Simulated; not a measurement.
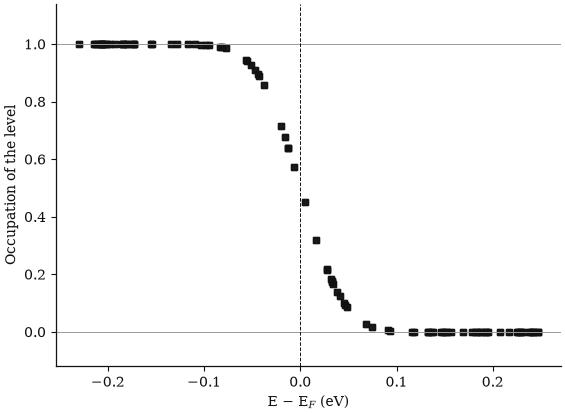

Occupations of the one-electron levels of the k mesh against their energy, from a run on LaB2Pd2C, space group I4/mmm (No. 139), 6 atoms in the cell, with the program.

Q: Which smearing scheme was used (Fermi-Dirac, Gaussian, Methfessel-Paxton or cold), and about what width?

A: Gaussian smearing with a width of 0.05 eV. The occupations stay between 0 and 1 and die off fast, as an error function; the slope at the Fermi level is 1/(√π × width).

Cost: the run behind this (6 atoms in its input) needed 46 s of wall time on 8 threads of AMD EPYC 7R43 (Zen 3), with a peak memory of 1.8 GiB. The host was shared, so the time is rough. The program was a development build.
